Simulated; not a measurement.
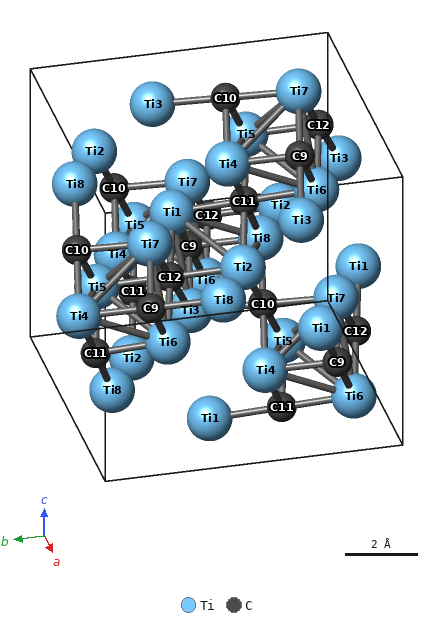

**Figure 1.** The starting structure (ball-and-stick view of the cell 4 times as large as that of the calculation, set on its symmetry axes, seen at an oblique angle; atoms are numbered from 1 in the order of the input). An atom can appear more than once, as a periodic image.

## Geometry relaxation of Ti2C (part 1 of 2)

System: Ti2C (Fd-3m, 12 atoms in the cell).
Method: DFT PBEsol, scalar-relativistic, plane waves, PAW, no spin polarisation.

The structure derives from a Materials Project entry. It belongs to a series of runs on one base structure; here: cell and atoms relaxed tightly for response. Figures and captions count atoms from 1; the log counts them from 0 in places.

**Input file**
```yaml
crystal:
  lattice:
    - [0.0, 4.2745698765, 4.2745698765]
    - [4.2745698765, 0.0, 4.2745698765]
    - [4.2745698765, 4.2745698765, 0.0]
  atoms:
    - { symbol: Ti, position: [0.8572739434, 0.3809086855, 0.3809086855] }
    - { symbol: Ti, position: [0.3809086855, 0.3809086855, 0.3809086855] }
    - { symbol: Ti, position: [0.3809086855, 0.3809086855, 0.8572739434] }
    - { symbol: Ti, position: [0.8690913145, 0.3927260566, 0.8690913145] }
    - { symbol: Ti, position: [0.8690913145, 0.8690913145, 0.8690913145] }
    - { symbol: Ti, position: [0.3927260566, 0.8690913145, 0.8690913145] }
    - { symbol: Ti, position: [0.8690913145, 0.8690913145, 0.3927260566] }
    - { symbol: Ti, position: [0.3809086855, 0.8572739434, 0.3809086855] }
    - { symbol: C, position: [0.625, 0.625, 0.625] }
    - { symbol: C, position: [0.125, 0.625, 0.625] }
    - { symbol: C, position: [0.625, 0.625, 0.125] }
    - { symbol: C, position: [0.625, 0.125, 0.625] }
basis:
  ecutwfc: 420
kpoints:
  mp_grid: { grid: [8, 8, 8] }
hamiltonian:
  xc: pbesol
scf:
  occupations: { method: fermi_dirac, width: 0.15 }
output:
  forces: true
  stress: true
  eigenvalues: true
  write_density: true
  write_potential: true
  elf: true
  volumetric_format: npy
relax:
  adjacent_minimum: "off"
  f_tol: 0.001
  max_steps: 60
  cell: { stress_tol: 0.01 }
```

Command:
```bash
dft run input.yaml --threads 4 --pin off --max-ram 12288MiB --backend cpu --events-out ev --progress --plain --runs-dir out
```

**Output**
```
band count auto-derived: 70 (N_el = 112.0; filled up to band 56; 68 by the electrons, moments and atoms)
Engine: dft, x86_64-unknown-linux-gnu
Pseudopotentials: kind: paw
Pseudopotential: Ti, paw, valence charge 12, recommended cutoff 420 eV (normal), Ti.paw
Pseudopotential: C, paw, valence charge 4, recommended cutoff 420 eV (normal), C.paw
Functional definition: PBEsol
  exchange = pbesol_x
  correlation = pbesol_c
Crystal: 12 atoms, lattice volume = 156.209 Å³
Basis set: ecut = 420 eV, 3119 PW (Γ), exchange–correlation on 90×90×90 points (8 copies of the dense FFT grid, shifted against one another)
Bands: 70, of which v1, the nominal top of the filled ones, is band 56 counted from 1 (55 counted from 0)
Symmetry: 48 space group operations
Space group: Fd-3m (ITA 227), of the structure as read, at distance tolerance 5.4e-5 Å
k-points: 29 of 512
Non-local potential: Ti, projectors of the file, l = 0: 3, l = 1: 2, l = 2: 3, l = 3: 1
Non-local potential: C, projectors of the file, l = 0: 2, l = 1: 2, l = 2: 1
PAW form: soft (Blöchl's): semilocal exchange-correlation on the pseudo side does not see the compensation charge
PAW frozen core: Ti, regenerated for the run's functional, and the local potential with it (the file was generated under x = pbe(κ = 0.804, μ = 0.2195149727645171), c = pbe(β = 0.06672455060314922))
PAW frozen core: C, regenerated for the run's functional, and the local potential with it (the file was generated under x = pbe(κ = 0.804, μ = 0.2195149727645171), c = pbe(β = 0.06672455060314922))
PAW one-centre angular grid: Ti, 590 points (default); XC on 64 Gauss nodes
PAW one-centre angular grid: C, 110 points (default); XC on 64 Gauss nodes
Initial density: superposition of atomic densities (neutral atoms: chi_scale 0, normalization atom), corrected by the library's trained network
Initial wavefunctions: pseudopotential atomic-orbital guess
Functional: x = pbesol(κ = 0.804, μ = 0.12345679012345678), c = pbesol(β = 0.046)
SCF iter   1: F=—  HF=-20786.761930 eV  |F-HF|=—  |Δ(HF+E_count)|=         —  Δρ=6.64e-3  dr2=4.29e-2  ethr=1.77e-3  ⟨swp⟩=5.3  Hψ=7640  notcnv=0
preconditioner: auto → Kerker (q_TF=auto, 2.581 Å⁻¹)  [metal: Δε(μ)=0.021 eV  Ē_g=5.293 eV  σ=0.150 eV  W_gap=0.04  n_scr=58 (ndim 8)  ℏωp=20.6 eV  f_vac=0.000  D(μ)=5.87/eV (n_scr^D=58)]
SCF iter   2: F=—  HF=-20786.747717 eV  |F-HF|=—  |Δ(HF+E_count)|=   1.42e-2  Δρ=3.27e-3  dr2=1.11e-2  ethr=3.83e-5  ⟨swp⟩=3.0  Hψ=4021  notcnv=0
SCF iter   3: F=—  HF=-20786.745238 eV  |F-HF|=—  |Δ(HF+E_count)|=   2.48e-3  Δρ=6.00e-4  dr2=6.78e-4  ethr=9.87e-6  ⟨swp⟩=2.0  Hψ=2730  notcnv=0
SCF iter   4: F=—  HF=-20786.745191 eV  |F-HF|=—  |Δ(HF+E_count)|=   4.78e-5  Δρ=1.93e-4  dr2=1.06e-4  ethr=6.06e-7  ⟨swp⟩=2.0  Hψ=2458  notcnv=0
SCF iter   5: F=—  HF=-20786.745164 eV  |F-HF|=—  |Δ(HF+E_count)|=   2.69e-5  Δρ=4.18e-5  dr2=6.85e-6  ethr=9.45e-8  ⟨swp⟩=2.0  Hψ=2603  notcnv=0
SCF iter   6: F=—  HF=-20786.745274 eV  |F-HF|=—  |Δ(HF+E_count)|=   1.11e-4  Δρ=1.27e-5  dr2=2.85e-7  ethr=6.12e-9  ⟨swp⟩=2.0  Hψ=2713  notcnv=0
SCF iter   7: F=-20786.745274 eV  HF=-20786.745274 eV  |F-HF|=2.31e-8  |Δ(HF+E_count)|=   8.33e-8  Δρ=4.52e-6  dr2=3.14e-8  ethr=8.93e-11  ⟨swp⟩=9.9  Hψ=12447  notcnv=0
SCF 1 converged in 7 iterations: F = -20786.745274 eV  dr2 = 3.14e-8
  greatest PAW one-centre occupation: 0.999 electrons in one spin orbital (limit 2), on the Ti atom at site 7 (counted from 0), in its partial waves of l = 0
relax step   1: F+E_penalty+E_count = -20786.74527422 eV  Δ(F+E_penalty+E_count) = +0.000e0 eV  max|allowed force component| = 7.004e-2 eV/Å  Δτ_max = 0.0000 Å  P = +0.353 GPa  Ω = 156.209 Å³  (7 SCF iters, dr2 threshold 1.00e-7 eV, accepted)
Crystal: 12 atoms, lattice volume = 155.012 Å³
Basis set: ecut = 420 eV, 3071 PW (Γ), exchange–correlation on 90×90×90 points (8 copies of the dense FFT grid, shifted against one another)
Initial density: handed on by an earlier stage of this run
Initial wavefunctions: those handed on with the density
iter 1 solved again at ethr=1.69e-5 eV; its pass at ethr=3.10e-3 eV (dr2=1.90e-2 eV) is discarded
SCF iter   1: F=—  HF=-20786.748710 eV  |F-HF|=—  |Δ(HF+E_count)|=         —  Δρ=1.97e-3  dr2=1.63e-2  ethr=1.69e-5  ⟨swp⟩=2.0  Hψ=8173  notcnv=0
preconditioner: auto → Kerker (q_TF=auto, 2.584 Å⁻¹)  [metal: Δε(μ)=0.067 eV  Ē_g=5.264 eV  σ=0.150 eV  W_gap=0.11  n_scr=58 (ndim 8)  ℏωp=20.7 eV  f_vac=0.000  D(μ)=6.30/eV (n_scr^D=58)]
SCF iter   2: F=—  HF=-20786.746316 eV  |F-HF|=—  |Δ(HF+E_count)|=   2.39e-3  Δρ=1.09e-3  dr2=6.14e-3  ethr=1.45e-5  ⟨swp⟩=1.1  Hψ=2032  notcnv=0
SCF iter   3: F=—  HF=-20786.744750 eV  |F-HF|=—  |Δ(HF+E_count)|=   1.57e-3  Δρ=2.91e-4  dr2=3.97e-4  ethr=5.49e-6  ⟨swp⟩=2.0  Hψ=2624  notcnv=0
SCF iter   4: F=—  HF=-20786.744656 eV  |F-HF|=—  |Δ(HF+E_count)|=   9.42e-5  Δρ=1.27e-4  dr2=2.73e-5  ethr=3.55e-7  ⟨swp⟩=2.0  Hψ=2722  notcnv=0
SCF iter   5: F=—  HF=-20786.744754 eV  |F-HF|=—  |Δ(HF+E_count)|=   9.80e-5  Δρ=3.67e-5  dr2=2.18e-6  ethr=2.43e-8  ⟨swp⟩=2.0  Hψ=2789  notcnv=0
SCF iter   6: F=-20786.744753 eV  HF=-20786.744753 eV  |F-HF|=7.49e-8  |Δ(HF+E_count)|=   4.50e-7  Δρ=7.79e-6  dr2=1.35e-7  ethr=2.79e-10  ⟨swp⟩=11.6  Hψ=13562  notcnv=0
SCF 2 converged in 6 iterations: F = -20786.744753 eV  dr2 = 1.35e-7
  greatest PAW one-centre occupation: 0.999 electrons in one spin orbital (limit 2), on the Ti atom at site 5 (counted from 0), in its partial waves of l = 0
relax step   2: F+E_penalty+E_count = -20786.74475316 eV  Δ(F+E_penalty+E_count) = +5.211e-4 eV  max|allowed force component| = 4.426e-2 eV/Å  Δτ_max = 0.0129 Å  P = +0.678 GPa  Ω = 155.012 Å³  energy of the carried Pulay correction = +1.039e-3 eV  (6 SCF iters, dr2 threshold 3.12e-7 eV, rejected (line search))
Crystal: 12 atoms, lattice volume = 156.380 Å³
iter 1 solved again at ethr=2.10e-6 eV; its pass at ethr=3.10e-3 eV (dr2=2.35e-3 eV) is discarded
SCF iter   1: F=—  HF=-20786.747949 eV  |F-HF|=—  |Δ(HF+E_count)|=         —  Δρ=1.08e-3  dr2=2.46e-3  ethr=2.10e-6  ⟨swp⟩=2.1  Hψ=9682  notcnv=0
preconditioner: auto → Kerker (q_TF=auto, 2.581 Å⁻¹)  [metal: Δε(μ)=0.029 eV  Ē_g=5.251 eV  σ=0.150 eV  W_gap=0.05  n_scr=58 (ndim 8)  ℏωp=20.6 eV  f_vac=0.000  D(μ)=6.14/eV (n_scr^D=58)]
SCF iter   2: F=—  HF=-20786.747449 eV  |F-HF|=—  |Δ(HF+E_count)|=   5.00e-4  Δρ=4.45e-4  dr2=7.62e-4  ethr=2.10e-6  ⟨swp⟩=2.0  Hψ=2593  notcnv=0
SCF iter   3: F=—  HF=-20786.747303 eV  |F-HF|=—  |Δ(HF+E_count)|=   1.46e-4  Δρ=1.90e-4  dr2=1.74e-4  ethr=6.81e-7  ⟨swp⟩=2.0  Hψ=2290  notcnv=0
SCF iter   4: F=—  HF=-20786.747250 eV  |F-HF|=—  |Δ(HF+E_count)|=   5.32e-5  Δρ=4.19e-5  dr2=4.88e-6  ethr=1.55e-7  ⟨swp⟩=2.0  Hψ=2757  notcnv=0
SCF iter   5: F=—  HF=-20786.747361 eV  |F-HF|=—  |Δ(HF+E_count)|=   1.11e-4  Δρ=1.40e-5  dr2=3.35e-7  ethr=4.36e-9  ⟨swp⟩=2.0  Hψ=2741  notcnv=0
SCF iter   6: F=—  HF=-20786.747361 eV  |F-HF|=—  |Δ(HF+E_count)|=   7.38e-8  Δρ=2.52e-6  dr2=1.17e-8  ethr=2.99e-10  ⟨swp⟩=2.0  Hψ=2826  notcnv=0
SCF iter   7: F=—  HF=-20786.747361 eV  |F-HF|=—  |Δ(HF+E_count)|=   3.40e-9  Δρ=1.08e-6  dr2=2.16e-9  ethr=1.04e-11  ⟨swp⟩=3.0  Hψ=4147  notcnv=0
SCF iter   8: F=—  HF=-20786.747361 eV  |F-HF|=—  |Δ(HF+E_count)|=  5.31e-10  Δρ=1.76e-7  dr2=3.36e-11  ethr=1.93e-12  ⟨swp⟩=2.0  Hψ=2733  notcnv=0
SCF iter   9: F=-20786.747361 eV  HF=-20786.747361 eV  |F-HF|=3.64e-12  |Δ(HF+E_count)|=  1.09e-11  Δρ=4.12e-8  dr2=2.26e-12  ethr=1.00e-12  ⟨swp⟩=6.2  Hψ=8261  notcnv=0
SCF 3 converged in 9 iterations: F = -20786.747361 eV  dr2 = 2.26e-12
relax step   3: F+E_penalty+E_count = -20786.74736133 eV  Δ(F+E_penalty+E_count) = -2.087e-3 eV  max|allowed force component| = 1.703e-2 eV/Å  Δτ_max = 0.0063 Å  P = -0.437 GPa  Ω = 156.380 Å³  energy of the carried Pulay correction = -1.476e-4 eV  (9 SCF iters, accepted)
Crystal: 12 atoms, lattice volume = 156.054 Å³
iter 1 solved again at ethr=8.71e-7 eV; its pass at ethr=3.10e-3 eV (dr2=9.76e-4 eV) is discarded
SCF iter   1: F=—  HF=-20786.748183 eV  |F-HF|=—  |Δ(HF+E_count)|=         —  Δρ=5.13e-4  dr2=7.88e-4  ethr=8.71e-7  ⟨swp⟩=2.0  Hψ=7635  notcnv=0
preconditioner: auto → Kerker (q_TF=auto, 2.582 Å⁻¹)  [metal: Δε(μ)=0.024 eV  Ē_g=5.269 eV  σ=0.150 eV  W_gap=0.04  n_scr=58 (ndim 8)  ℏωp=20.6 eV  f_vac=0.000  D(μ)=6.10/eV (n_scr^D=58)]
SCF iter   2: F=—  HF=-20786.748065 eV  |F-HF|=—  |Δ(HF+E_count)|=   1.18e-4  Δρ=1.58e-4  dr2=1.16e-4  ethr=7.04e-7  ⟨swp⟩=2.0  Hψ=2478  notcnv=0
SCF iter   3: F=—  HF=-20786.748133 eV  |F-HF|=—  |Δ(HF+E_count)|=   6.78e-5  Δρ=5.27e-5  dr2=1.56e-5  ethr=1.04e-7  ⟨swp⟩=2.0  Hψ=2600  notcnv=0
SCF iter   4: F=—  HF=-20786.748129 eV  |F-HF|=—  |Δ(HF+E_count)|=   3.49e-6  Δρ=1.53e-5  dr2=1.01e-6  ethr=1.39e-8  ⟨swp⟩=2.0  Hψ=2616  notcnv=0
iter 5 did not close the SCF: its close was put off for the readings that it lacked (scf_convergence_deferred on its scf_iter line)
SCF iter   5: F=-20786.748129 eV  HF=-20786.748129 eV  |F-HF|=3.61e-8  |Δ(HF+E_count)|=   2.88e-7  Δρ=5.15e-6  dr2=5.39e-8  ethr=9.03e-10  ⟨swp⟩=2.0  Hψ=2747  notcnv=0
SCF iter   6: F=-20786.748129 eV  HF=-20786.748129 eV  |F-HF|=2.14e-9  |Δ(HF+E_count)|=   9.51e-9  Δρ=1.23e-6  dr2=3.11e-9  ethr=4.81e-11  ⟨swp⟩=5.6  Hψ=10970  notcnv=0
SCF 4 converged in 6 iterations: F = -20786.748129 eV  dr2 = 3.11e-9
relax step   4: F+E_penalty+E_count = -20786.74812882 eV  Δ(F+E_penalty+E_count) = -7.675e-4 eV  max|allowed force component| = 7.324e-4 eV/Å  Δτ_max = 0.0003 Å  P = -0.001 GPa  Ω = 156.054 Å³  energy of the carried Pulay correction = +1.344e-4 eV  (6 SCF iters, dr2 threshold 4.77e-7 eV, accepted)
Initial wavefunctions: pseudopotential atomic-orbital guess (no wavefunctions were taken with the density)
iter 1 solved again at ethr=2.08e-7 eV; its pass at ethr=3.10e-3 eV (dr2=2.33e-4 eV) is discarded
SCF iter   1: F=—  HF=-20786.747924 eV  |F-HF|=—  |Δ(HF+E_count)|=         —  Δρ=2.95e-6  dr2=7.25e-9  ethr=2.08e-7  ⟨swp⟩=3.1  Hψ=12350  notcnv=0
eigensolver tolerance schedule: the retry pair's looser diagonalisation over-reported the residual by 32066.87 of it (diagonalisation noise at an unbounded share of the residual, at the tolerance the schedule requests for it); recorded, not acted on — ethr = c·dr2/N_el stays at c = 1.0e-1
preconditioner: auto → Kerker (q_TF=auto, 2.582 Å⁻¹)  [metal: Δε(μ)=0.023 eV  Ē_g=5.264 eV  σ=0.150 eV  W_gap=0.04  n_scr=58 (ndim 8)  ℏωp=20.6 eV  f_vac=0.000  D(μ)=6.11/eV (n_scr^D=58)]
SCF iter   2: F=—  HF=-20786.748024 eV  |F-HF|=—  |Δ(HF+E_count)|=   1.01e-4  Δρ=1.29e-6  dr2=8.88e-10  ethr=6.48e-12  ⟨swp⟩=3.2  Hψ=4447  notcnv=0
SCF iter   3: F=—  HF=-20786.748024 eV  |F-HF|=—  |Δ(HF+E_count)|=  2.58e-10  Δρ=5.08e-7  dr2=1.77e-10  ethr=1.00e-12  ⟨swp⟩=2.1  Hψ=2228  notcnv=0
SCF iter   4: F=—  HF=-20786.748024 eV  |F-HF|=—  |Δ(HF+E_count)|=  2.55e-11  Δρ=7.99e-8  dr2=1.28e-11  ethr=1.00e-12  ⟨swp⟩=1.0  Hψ=2030  notcnv=0
iter 5 did not close the SCF: its close was put off for the readings that it lacked (scf_convergence_deferred on its scf_iter line)
SCF iter   5: F=-20786.748024 eV  HF=-20786.748024 eV  |F-HF|=3.64e-12  |Δ(HF+E_count)|=  3.64e-12  Δρ=3.46e-8  dr2=1.86e-12  ethr=1.00e-12  ⟨swp⟩=1.0  Hψ=2030  notcnv=0
iter 6 did not close the SCF: its close was put off for the readings that it lacked (scf_convergence_deferred on its scf_iter line)
SCF iter   6: F=-20786.748024 eV  HF=-20786.748024 eV  |F-HF|=0.00e0  |Δ(HF+E_count)|=  3.64e-12  Δρ=1.31e-8  dr2=2.90e-13  ethr=1.00e-12  ⟨swp⟩=1.0  Hψ=2030  notcnv=0
iter 7 did not close the SCF: its close was put off for the readings that it lacked (scf_convergence_deferred on its scf_iter line)
SCF iter   7: F=-20786.748024 eV  HF=-20786.748024 eV  |F-HF|=7.28e-12  |Δ(HF+E_count)|=  3.64e-12  Δρ=8.65e-9  dr2=2.15e-13  ethr=1.00e-12  ⟨swp⟩=1.0  Hψ=2030  notcnv=0
iter 8 did not close the SCF: its close was put off for the readings that it lacked (scf_convergence_deferred on its scf_iter line)
SCF iter   8: F=-20786.748024 eV  HF=-20786.748024 eV  |F-HF|=7.28e-12  |Δ(HF+E_count)|=    0.00e0  Δρ=2.53e-9  dr2=1.79e-14  ethr=1.00e-12  ⟨swp⟩=1.0  Hψ=2030  notcnv=0
SCF iter   9: F=-20786.748024 eV  HF=-20786.748024 eV  |F-HF|=1.09e-11  |Δ(HF+E_count)|=    0.00e0  Δρ=3.97e-9  dr2=4.52e-14  ethr=1.00e-12  ⟨swp⟩=2.8  Hψ=5043  notcnv=0
SCF 5 converged in 9 iterations: F = -20786.748024 eV  dr2 = 4.52e-14
relax step   5: F+E_penalty+E_count = -20786.74802450 eV  Δ(F+E_penalty+E_count) = +1.043e-4 eV  max|allowed force component| = 7.219e-4 eV/Å  Δτ_max = 0.0000 Å  P = -0.003 GPa  Ω = 156.054 Å³  stress off target by 2.87e-3 GPa  SCF on the basis re-selected at this cell (its energy is not comparable with the rows above)  (9 SCF iters)
```

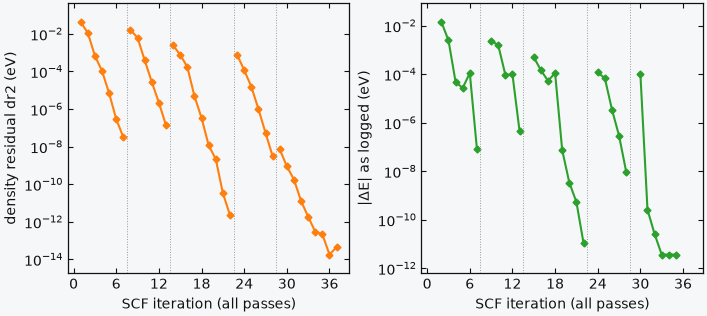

**Figure 2.** Convergence of the self-consistent field: density residual dr2 and size of the energy change against the SCF iteration. The dotted lines part the SCF passes of the relaxation: geometry steps, rejected trials and re-solves on a re-selected basis. The 5 passes take 6 to 9 iterations each, 37 in all.

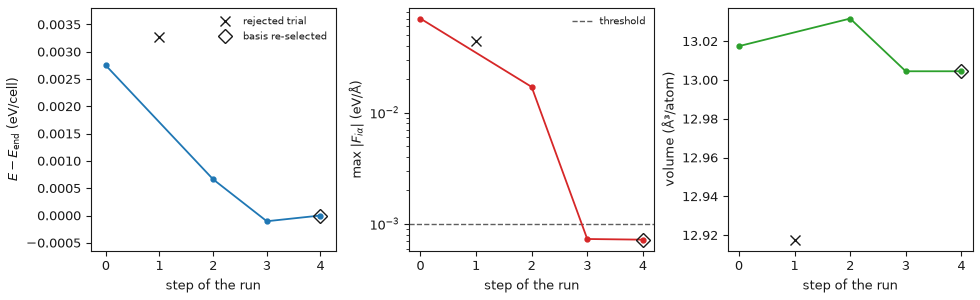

**Figure 3.** Progress of the relaxation, step by step (the first geometry is step 0 here and step 1 in the log). The largest moves relative to the cell, 0.006 Å, are those of 8 atoms (Ti1, Ti2, Ti3, Ti4 and others). C stays in place. Cell: a = b = c 8.549 → 8.546 Å (0.0 %). Volume −0.1 %. Distances before and after: Ti1–Ti2 2.880 → 2.888 Å. The space group stays Fd-3m (No. 227). Over 3 geometry steps the energy falls by 2.9 meV per cell of the calculation. The largest force component goes from 0.07 to 0.00072 eV/Å. Pressure: 0.35 GPa at the start and 0.00 GPa at the end. The line search rejected the trial step at point 1 (counted from 0) and went back. A last SCF at the same geometry on a re-selected plane-wave basis shifts the energy by +0.1 meV per cell of the calculation. (Atoms are counted from 1 in the order of the input.)

```
basis re-selected at this cell: Δ(F+E_penalty+E_count) = +1.043e-4 eV, ΔP = -0.002 GPa vs the last step (what re-selecting the basis moved, of the pressure what is left beyond the Pulay correction that the steps carried, after the strain that the cell walked since its last selection, with what the two solves' SCF thresholds leave and, on support functions, any second-order correction that the steps lacked; it is no measure of the basis error at this ecutwfc). This SCF's stress stands 2.87e-3 GPa from its target on what of the cell is left free (relax.cell.stress_tol is 1.00e-2 GPa) and its largest allowed force component is 7.22e-4 eV/Å (relax.f_tol is 1.00e-3 eV/Å): within both
SCF converged after 9 iterations
Free energy (F): -20786.748024 eV
Harris-Foulkes:  -20786.748024 eV  (|F-HF|=1.09e-11)
Internal energy: -20786.262158 eV  (E = F + TS)
E sigma→0 (E₀):  -20786.505091 eV
Entropy (-TS):   -0.485866 eV (-40.489 meV/atom)
Fermi energy:    13.335461 eV
--- Per-component energies (eV) ---
  E_band       = -1156.823284
  E_kinetic    = 2544.779598
  E_local      = -7120.985139  (includes V_loc(G=0)·N_el)
  E_nonlocal   = 170.586628
  E_hartree    = 2926.587788
  E_xc         = -973.799762
  E_vxc        = -1221.869488  (∫ρ·V_xc dr)
  E_paw        = -8555.693840  (= ΣΔE_a)
  E_vpaw       = -1382.511470  (= ΣTr[D̂ρ^β])
  E_aug_tail   = 0.001008  (compensation charges beyond the density's cutoff)
  E_ewald      = -9778.937916
  E_core_change = 1.199477  (= ΣΔE_core)
  E_smearing   = -0.485866  (= −TS)
  E_closure    = -0.000000  (closes the sum)
  Σ components = -20786.748024   (vs F -20786.748024, Δ=0.00e0)
--- Forces (eV/Å), atoms counted from 1 ---
  atom   1  Ti    -0.00072188     0.00072188     0.00072188
  atom   2  Ti    -0.00072188    -0.00072188    -0.00072188
  atom   3  Ti     0.00072188     0.00072188    -0.00072188
  atom   4  Ti    -0.00072188     0.00072188    -0.00072188
  atom   5  Ti     0.00072188     0.00072188     0.00072188
  atom   6  Ti     0.00072188    -0.00072188    -0.00072188
  atom   7  Ti    -0.00072188    -0.00072188     0.00072188
  atom   8  Ti     0.00072188    -0.00072188     0.00072188
  atom   9  C      0.00000000     0.00000000     0.00000000
  atom  10  C      0.00000000     0.00000000     0.00000000
  atom  11  C      0.00000000     0.00000000     0.00000000
  atom  12  C     -0.00000000     0.00000000    -0.00000000
  max |Σ_I F_I| component: 2.07e-17 eV/Å
--- Stress (GPa, compression-positive) ---
       -0.002868       0.000000       0.000000
        0.000000      -0.002868       0.000000
        0.000000       0.000000      -0.002868
  P = ⅓ Tr σ = -0.0029 GPa (-0.029 kbar)
```

Timing: a run of the PBEsol cell relaxation behind this (12 atoms in its input) needed 51 s (wall time) on 4 threads of Intel Xeon Platinum 8259CL (Skylake/Cascade Lake), with a peak memory of 0.83 GiB. The host was shared, so the time is rough. The program was a development build.
